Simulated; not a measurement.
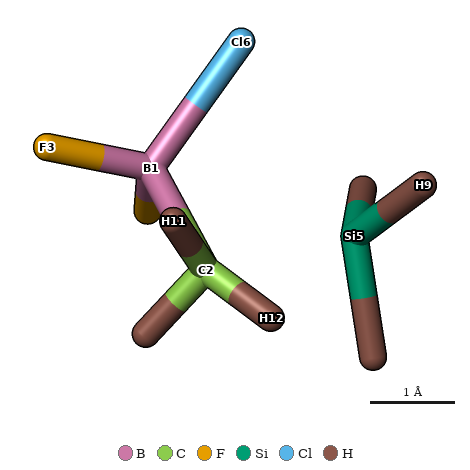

*The structure as given in the input (stick view, seen at a tilt; atoms are numbered from 1 in the order of the input).*

Bond lengths as drawn: B–C 1.81 Å, B–Cl 1.86 Å, B–F 1.35 to 1.36 Å, C–H 1.09 to 1.10 Å and H–Si 1.45 to 1.47 Å.

**Geometry relaxation, with input and output: CH6BClF2Si**

The run: geometry relaxation of CH6BClF2Si. Method and program: RKS PBE0-D4/def2-SVP.

The input holds or restrains some coordinates. Forces given for the steps count only the free coordinates. Figures and captions count atoms from 1; the log counts them from 0 in places.

## What the program printed
```
Functional definition: PBE0
  name "PBE0"
  cite "Adamo & Barone, J. Chem. Phys. 110, 6158 (1999) doi:10.1063/1.478522"
  cite "Perdew, Burke & Ernzerhof, Phys. Rev. Lett. 77, 3865 (1996) doi:10.1103/PhysRevLett.77.3865"
  parent pbe
  parameter a = 0.25
  parameter kappa = 0.804
  parameter beta = 0.06672455060314922
  exchange = (1 - a)*pbe_x(kappa = kappa, mu = beta*pi^2/3) + a*exact_x
  correlation = pbe_c(beta = beta)
1280 factors; integrals over basis functions are off by at most 3.4e-4 eV
mean field evaluation 1: about -27616.3040 eV, gradient 4.8e1 eV
mean field evaluation 2: about -27614.3389 eV, gradient 5.7e1 eV
mean field evaluation 4: about -27620.7443 eV, gradient 1.6e0 eV
mean field evaluation 8: about -27620.8080 eV, gradient 2.4e-1 eV
mean field evaluation 16: about -27620.8082 eV, gradient 1.3e-5 eV
mean field -27620.80815350 eV, -1015.0459775850 hartree, gradient 1.2e-5 eV, S^2 0.000000; 0 other end points of the search recorded, 0 dependent functions left out
the calculation of the forces begins
reference -27620.80818009 eV, -1015.0459785623 hartree; 33, 33 occupied and 89, 89 virtual orbitals, 1280 factors
relax step   1: F+E_penalty+E_count = -27621.07050092 eV  Δ(F+E_penalty+E_count) = +0.000e0 eV  max|allowed force component| = 4.435e-1 eV/Å  Δτ_max = 0.0000 Å  (27 SCF iters, accepted)
  distance B 0 - Cl 5 held at 1.860095 Å   reaction = -2.1048e-1 eV/Å
  distance C 1 - Si 4 held at 2.206208 Å   reaction = +1.1409e0 eV/Å
  distance B 0 - C 1 held at 1.806769 Å   reaction = -4.8947e-1 eV/Å
  distance Si 4 - Cl 5 held at 2.703216 Å   reaction = -2.3701e-1 eV/Å
these checks for a lower state are left out or cut short: starts, cluster_reference, orbital_swaps, neighbouring_geometries, increment
1280 factors; integrals over basis functions are off by at most 3.7e-4 eV
mean field -27620.88535004 eV, -1015.0488145053 hartree, gradient 1.1e-5 eV, S^2 0.000000; 0 other end points of the search recorded, 0 dependent functions left out
the calculation of the forces begins
reference -27620.88537664 eV, -1015.0488154830 hartree; 33, 33 occupied and 89, 89 virtual orbitals, 1280 factors
relax step   2: F+E_penalty+E_count = -27621.14747508 eV  Δ(F+E_penalty+E_count) = -7.697e-2 eV  max|allowed force component| = 2.043e-1 eV/Å  Δτ_max = 0.1124 Å  (30 SCF iters, accepted)
  distance B 0 - Cl 5 held at 1.860095 Å   reaction = -2.9064e-1 eV/Å
  distance C 1 - Si 4 held at 2.206208 Å   reaction = +1.0493e0 eV/Å
  distance B 0 - C 1 held at 1.806769 Å   reaction = -3.7599e-1 eV/Å
  distance Si 4 - Cl 5 held at 2.703216 Å   reaction = -4.0427e-1 eV/Å
these checks for a lower state are left out or cut short: starts, cluster_reference, orbital_swaps, neighbouring_geometries, increment
1280 factors; integrals over basis functions are off by at most 3.8e-4 eV
mean field -27620.89338905 eV, -1015.0491099337 hartree, gradient 9.9e-6 eV, S^2 0.000000; 0 other end points of the search recorded, 0 dependent functions left out
the calculation of the forces begins
reference -27620.89341564 eV, -1015.0491109108 hartree; 33, 33 occupied and 89, 89 virtual orbitals, 1280 factors
relax step   3: F+E_penalty+E_count = -27621.15568596 eV  Δ(F+E_penalty+E_count) = -8.211e-3 eV  max|allowed force component| = 6.473e-2 eV/Å  Δτ_max = 0.0282 Å  (29 SCF iters, accepted)
  distance B 0 - Cl 5 held at 1.860095 Å   reaction = -2.4103e-1 eV/Å
  distance C 1 - Si 4 held at 2.206208 Å   reaction = +1.0265e0 eV/Å
  distance B 0 - C 1 held at 1.806769 Å   reaction = -3.8507e-1 eV/Å
  distance Si 4 - Cl 5 held at 2.703216 Å   reaction = -4.1635e-1 eV/Å
these checks for a lower state are left out or cut short: starts, cluster_reference, orbital_swaps, neighbouring_geometries, increment
1280 factors; integrals over basis functions are off by at most 3.7e-4 eV
mean field evaluation 32: about -27620.8359 eV, gradient 6.5e-1 eV
mean field -27620.89461352 eV, -1015.0491549321 hartree, gradient 1.2e-5 eV, S^2 0.000000; 0 other end points of the search recorded, 0 dependent functions left out
the calculation of the forces begins
reference -27620.89464010 eV, -1015.0491559087 hartree; 33, 33 occupied and 89, 89 virtual orbitals, 1280 factors
relax step   4: F+E_penalty+E_count = -27621.15702893 eV  Δ(F+E_penalty+E_count) = -1.343e-3 eV  max|allowed force component| = 2.671e-2 eV/Å  Δτ_max = 0.0131 Å  (24 SCF iters, accepted)
```

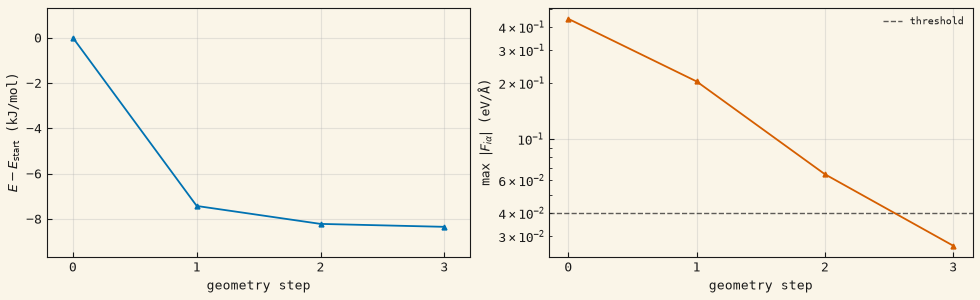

*Progress of the restrained relaxation, step by step (the first geometry is step 0 here and step 1 in the log).*

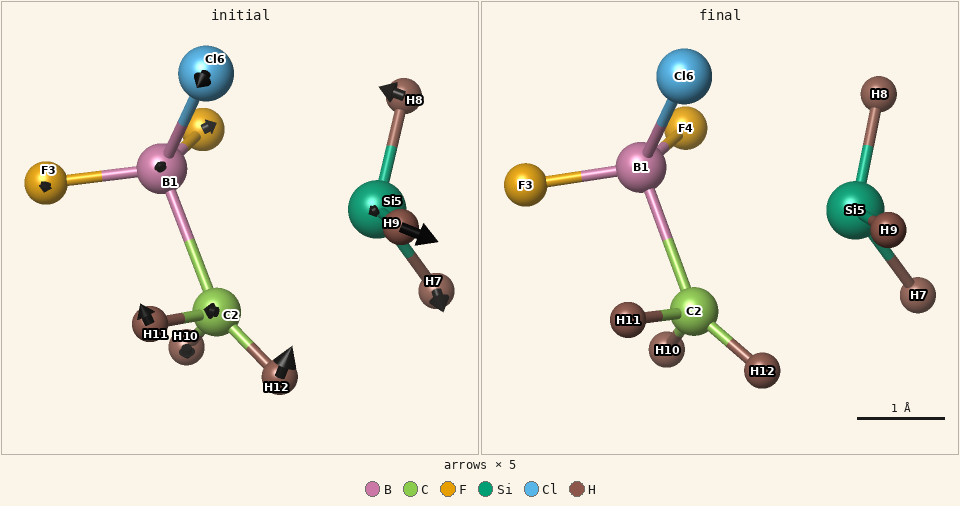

*Before (left) and after (right) the restrained relaxation, at one scale (ball-and-stick view, seen on its broad side). The black arrows give the displacements, magnified 5 times.*

The largest move after the best rigid fit is that of H9, 0.095 Å. Largest moves by element: H 0.095 Å, Cl 0.049 Å, F 0.036 Å, C 0.036 Å, Si 0.024 Å, B 0.022 Å. Among the contacts that change: Si5–H7 1.473 → 1.498 Å, Si5–H8 1.452 → 1.475 Å, C2–H12 1.096 → 1.107 Å, C2–H10 1.092 → 1.099 Å. Among the angles that change: B1–C2–H12 156.5° → 150.8°, H7–Si5–H9 114.7° → 109.3°, H10–C2–H11 109.7° → 112.8°. After 3 geometry steps the energy has fallen by 8.35 kJ/mol. Largest force component: 0.44 eV/Å at the start, 0.027 eV/Å at the end. (Atoms are counted from 1 in the order of the input.)

```
  distance B 0 - Cl 5 held at 1.860095 Å   reaction = -2.4424e-1 eV/Å
  distance C 1 - Si 4 held at 2.206208 Å   reaction = +1.0441e0 eV/Å
  distance B 0 - C 1 held at 1.806769 Å   reaction = -3.7241e-1 eV/Å
  distance Si 4 - Cl 5 held at 2.703216 Å   reaction = -4.1710e-1 eV/Å
1280 factors; integrals over basis functions are off by at most 3.7e-4 eV
mean field -27620.89461352 eV, -1015.0491549321 hartree, gradient 1.2e-5 eV, S^2 0.000000; 1 other end points of the search recorded, 0 dependent functions left out
the calculation of the forces begins
reference -27620.89464010 eV, -1015.0491559087 hartree; 33, 33 occupied and 89, 89 virtual orbitals, 1280 factors
Total energy: -27621.15705551 eV, -1015.0587994972 hartree
Atom 0 at    -1.239008    -0.108353    -0.485691 Å, force    -0.330530     0.159425    -0.126001 eV/Å
Atom 1 at     0.507075    -0.341040    -0.887518 Å, force     0.413808     0.354395     0.860903 eV/Å
Atom 2 at    -1.841169    -0.654866    -1.562312 Å, force     0.017400     0.004791     0.008340 eV/Å
Atom 3 at    -1.501867     1.220960    -0.328696 Å, force     0.010236     0.003525     0.002783 eV/Å
Atom 4 at     0.648383     0.460415     1.163104 Å, force     0.284291    -0.150237    -0.970203 eV/Å
Atom 5 at    -1.565303    -1.087707     1.061677 Å, force    -0.382117    -0.368385     0.195469 eV/Å
Atom 6 at     1.708911     1.435404     0.754078 Å, force    -0.016519    -0.007674    -0.000260 eV/Å
Atom 7 at    -0.369014     1.218038     1.916104 Å, force     0.013170    -0.008727    -0.001282 eV/Å
Atom 8 at     1.278755    -0.683027     1.867975 Å, force    -0.008844     0.022047    -0.007867 eV/Å
Atom 9 at     0.526985     0.339784    -1.750473 Å, force     0.013050    -0.010710     0.021263 eV/Å
Atom 10 at     0.278709    -1.378875    -1.169143 Å, force     0.009723     0.016058     0.001726 eV/Å
Atom 11 at     1.567342    -0.420833    -0.579205 Å, force    -0.023668    -0.014509     0.015127 eV/Å
Dipole moment:     0.824596    -0.008011     0.105812 e Å
```

## Trajectory as extended XYZ (Å, eV, eV/Å), 4 frames, from step=1 to step=4
```
12
Properties=species:S:1:pos:R:3:forces:R:3 step=1 energy=-27621.07050
B    -1.2192   -0.1181   -0.4828   -0.7738   0.1035  -0.0755
C     0.5326   -0.3444   -0.8628    0.1124   0.3599   0.5327
F    -1.8555   -0.6558   -1.5435    0.3008  -0.2970  -0.0895
F    -1.5075    1.2030   -0.3592    0.2709   0.3854   0.1897
Si    0.6519    0.4650    1.1861   -0.0314  -0.2716  -1.4942
Cl   -1.5846   -1.0500    1.0850   -0.2996  -0.4068   0.1698
H     1.6555    1.4569    0.7620    0.4429   0.1513  -0.0871
H    -0.3166    1.2310    1.9494   -0.4294   0.1851   0.2503
H     1.2010   -0.7176    1.8267    0.3958  -0.3314   0.3359
H     0.5073    0.3218   -1.7278   -0.0120   0.2650  -0.1872
H     0.3296   -1.3713   -1.1825   -0.2135  -0.2366   0.1045
H     1.6053   -0.4206   -0.6507    0.2370   0.0932   0.3507
12
Properties=species:S:1:pos:R:3:forces:R:3 step=2 energy=-27621.14748
B    -1.2437   -0.1110   -0.4835   -0.2600   0.2500  -0.2676
C     0.5044   -0.3339   -0.8821    0.4594   0.1227   0.8173
F    -1.8283   -0.6578   -1.5706   -0.0518  -0.0877   0.1162
F    -1.4867    1.2237   -0.3602   -0.0867   0.0556   0.1463
Si    0.6533    0.4511    1.1743    0.2166  -0.1021  -1.1308
Cl   -1.5806   -1.0678    1.0756   -0.4120  -0.3652   0.0793
H     1.7032    1.4268    0.7639    0.0706   0.0801  -0.0043
H    -0.3680    1.1955    1.9277   -0.0231   0.0578   0.0286
H     1.2920   -0.6792    1.8803    0.0141  -0.1018   0.0187
H     0.4993    0.3284   -1.7591    0.0010   0.0756   0.0713
H     0.2829   -1.3756   -1.1601    0.0275   0.0269   0.0543
H     1.5720   -0.4003   -0.6064    0.0444  -0.0120   0.0707
12
Properties=species:S:1:pos:R:3:forces:R:3 step=3 energy=-27621.15569
B    -1.2413   -0.1077   -0.4880   -0.3364   0.1490  -0.1295
C     0.5056   -0.3437   -0.8843    0.4341   0.3843   0.8040
F    -1.8399   -0.6564   -1.5661    0.0170   0.0004   0.0378
F    -1.5028    1.2226   -0.3384    0.0166  -0.0124   0.0279
Si    0.6509    0.4621    1.1644    0.2834  -0.1992  -0.9553
Cl   -1.5641   -1.0841    1.0620   -0.4169  -0.3654   0.1832
H     1.7146    1.4373    0.7657   -0.0199  -0.0032  -0.0283
H    -0.3689    1.2156    1.9192    0.0178  -0.0029  -0.0159
H     1.2827   -0.6822    1.8679   -0.0218   0.0276  -0.0094
H     0.5150    0.3377   -1.7475    0.0378  -0.0178   0.0241
H     0.2789   -1.3821   -1.1693    0.0111   0.0460   0.0414
H     1.5690   -0.4192   -0.5858   -0.0228  -0.0063   0.0200
12
Properties=species:S:1:pos:R:3:forces:R:3 step=4 energy=-27621.15703
B    -1.2390   -0.1084   -0.4857   -0.3305   0.1594  -0.1260
C     0.5071   -0.3410   -0.8875    0.4138   0.3544   0.8609
F    -1.8412   -0.6549   -1.5623    0.0174   0.0048   0.0083
F    -1.5019    1.2210   -0.3287    0.0102   0.0035   0.0028
Si    0.6484    0.4604    1.1631    0.2843  -0.1502  -0.9702
Cl   -1.5653   -1.0877    1.0617   -0.3821  -0.3684   0.1955
H     1.7089    1.4354    0.7541   -0.0165  -0.0077  -0.0003
H    -0.3690    1.2180    1.9161    0.0132  -0.0087  -0.0013
H     1.2788   -0.6830    1.8680   -0.0088   0.0220  -0.0079
H     0.5270    0.3398   -1.7505    0.0131  -0.0107   0.0213
H     0.2787   -1.3789   -1.1691    0.0097   0.0161   0.0017
H     1.5673   -0.4208   -0.5792   -0.0237  -0.0145   0.0151
```

This output came from the following input.

## The input
```yaml
crystal:
  periodic: [false, false, false]
  atoms:
    - {symbol: B, position_ang: [-1.219200, -0.118100, -0.482800]}
    - {symbol: C, position_ang: [0.532600, -0.344400, -0.862800]}
    - {symbol: F, position_ang: [-1.855500, -0.655800, -1.543500]}
    - {symbol: F, position_ang: [-1.507500, 1.203000, -0.359200]}
    - {symbol: Si, position_ang: [0.651900, 0.465000, 1.186100]}
    - {symbol: Cl, position_ang: [-1.584600, -1.050000, 1.085000]}
    - {symbol: H, position_ang: [1.655500, 1.456900, 0.762000]}
    - {symbol: H, position_ang: [-0.316600, 1.231000, 1.949400]}
    - {symbol: H, position_ang: [1.201000, -0.717600, 1.826700]}
    - {symbol: H, position_ang: [0.507300, 0.321800, -1.727800]}
    - {symbol: H, position_ang: [0.329600, -1.371300, -1.182500]}
    - {symbol: H, position_ang: [1.605300, -0.420600, -0.650700]}
basis:
  gaussian: {orbitals: def2-SVP}
hamiltonian: {xc: pbe0, dispersion: d4}
relax: {f_tol: 0.04, max_steps: 150, escape_saddle: false, constraints: [{distance: [0, 5]}, {distance: [1, 4]}, {distance: [0, 1]}, {distance: [4, 5]}]}
```

Command:
```bash
dft run in.yaml --threads 8 --pin off --events-out ev --progress --plain --max-ram 19148MiB
```

## Key numbers

- outcome: converged under the restraints of the input
- total energy: −27621.1571 eV
- mean-field energy: −27620.8946 eV
- dispersion energy: −0.2624 eV
- SCF solution under orbital rotations: stable
- largest force (length of the vector) at the end, held atoms and coordinates included: 1.022 eV/Å
- dipole moment: 3.99 D
- hardware: 8 threads of Arm Neoverse V2, 23 GiB of memory available, shared host
- wall time: 6.5 s (CPU time 43 s)
- peak memory: 0.32 GiB
